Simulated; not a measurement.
# Formation energy of Ga_i in Ga₂O₃

A Ga interstitial, placed in a void with 5 neighbours (Ga_i) in Ga₂O₃ (C2/m), in a supercell of 120 atoms. The energies are r²SCAN results of an electronic-structure code. Formation energies are given under Ga-rich conditions. Each straight piece belongs to one charge state, whose charge is the slope; dots mark the transition levels.

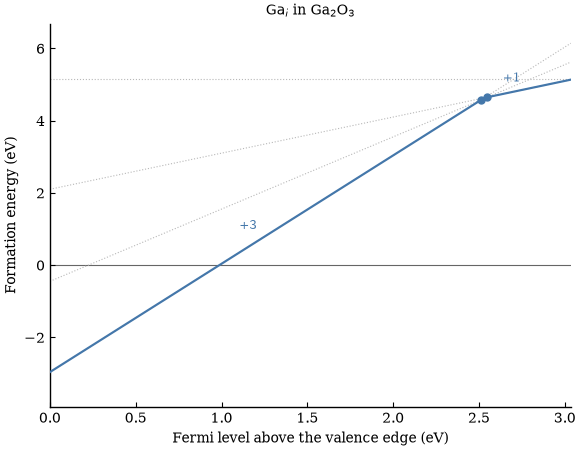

As the Fermi level rises through the gap, the lowest state goes +3 → +2 → +1. The transition levels are ε(+3/+2) = 2.51 eV and ε(+2/+1) = 2.55 eV, counted from the valence edge. ε(+1/0) lies less than 0.2 eV outside the gap, too little to rule it out inside. The range of +2 is narrower than the shift that the finite-size corrections give these levels, so it is uncertain. The formation energy is negative below about 1.0 eV; the crystal would take up the defect until the Fermi level leaves that range.

| charge state | formation energy at the valence edge (eV) | at the conduction edge (eV) |
| --- | --- | --- |
| +3 | −2.96 | 6.14 |
| +2 | −0.45 | 5.62 |
| +1 | 2.10 | 5.14 |
| 0 | 5.16 | 5.16 |

Charge states from +3 to 0 were run. Only this site was run; in some charge states another one may be lower. The corrections for finite cell size reach 1.69 eV. The gap is 3.04 eV in r²SCAN, as a rule still less than the measured one. Each limit is set by that element alone; where another compound of these elements is stable, the true range is narrower.

Unless a measurement is named, the values are calculated.

Measured cost of this study's runs, whether or not they are used above, on shared hosts:

| run | level | formula | atoms | charge | k-mesh | cutoff | hardware | runs | wall time |
| --- | --- | --- | --- | --- | --- | --- | --- | --- | --- |
| relaxation of atoms | r2SCAN, spin-polarised | Ga49O72 | 121 | 0 | 1×1×1 | 500 eV | 1 × NVIDIA H100 80GB HBM3 with 5 threads of AMD EPYC 7R13 (Zen 3) | 1 | 42 s |
| relaxation of atoms | r2SCAN | Ga49O72 | 121 | +1 | 1×1×1 | 500 eV | 1 × NVIDIA H100 80GB HBM3 with 5 threads of AMD EPYC 7R13 (Zen 3) | 1 | 31 s |
| relaxation of atoms | r2SCAN, spin-polarised | Ga49O72 | 121 | +2 | 1×1×1 | 500 eV | 1 × NVIDIA H100 80GB HBM3 with 5 threads of AMD EPYC 7R13 (Zen 3) | 1 | 50 s |
| relaxation of atoms | r2SCAN | Ga49O72 | 121 | +3 | 1×1×1 | 500 eV | 1 × NVIDIA H100 80GB HBM3 with 5 threads of AMD EPYC 7R13 (Zen 3) | 1 | 17 s |
| relaxation of atoms | r2SCAN | Ga2O3 | 20 | 0 | 1×3×2 | 500 eV | 5 threads of AMD EPYC 7R13 (Zen 3) | 1 | 8.7 s |
| SCF and bands | r2SCAN | Ga2O3 | 10 | 0 | 9×9×5 | 500 eV | 5 threads of AMD EPYC 7R13 (Zen 3) | 2 | 27 s each |
| SCF and fields at the nuclei, from a saved state | r2SCAN, spin-polarised | Ga49O72 | 121 | 0 | 2×2×2 | 500 eV | 1 × NVIDIA H100 80GB HBM3 with 5 threads of AMD EPYC 7R13 (Zen 3) | 1 | 49 s |
| SCF, from a saved state | r2SCAN | Ga49O72 | 121 | +1 | 2×2×2 | 500 eV | 1 × NVIDIA H100 80GB HBM3 with 5 threads of AMD EPYC 7R13 (Zen 3) | 1 | 19 s |
| SCF, from a saved state | r2SCAN, spin-polarised | Ga49O72 | 121 | 0 | 2×2×2 | 500 eV | 1 × NVIDIA H100 80GB HBM3 with 5 threads of AMD EPYC 7R13 (Zen 3) | 3 | 15 to 16 s each |
| SCF and fields at the nuclei, from a saved state | r2SCAN, spin-polarised | Ga49O72 | 121 | +2 | 2×2×2 | 500 eV | 1 × NVIDIA H100 80GB HBM3 with 5 threads of AMD EPYC 7R13 (Zen 3) | 1 | 50 s |
| SCF, from a saved state | r2SCAN | Ga49O72 | 121 | +3 | 2×2×2 | 500 eV | 1 × NVIDIA H100 80GB HBM3 with 5 threads of AMD EPYC 7R13 (Zen 3) | 1 | 19 s |
| SCF | r2SCAN | Ga2O3 | 20 | 0 | 2×6×4 | 500 eV | 5 threads of AMD EPYC 7R13 (Zen 3) | 1 | 9.1 s |
| place-levels (post-processing) | r2SCAN | Ga49O72 | 121 | 0 | – | – | 5 threads of AMD EPYC 7R13 (Zen 3) | 1 | 0.6 s |

Each time is that of one step. Some steps read the files of earlier runs, which need not all be listed here.
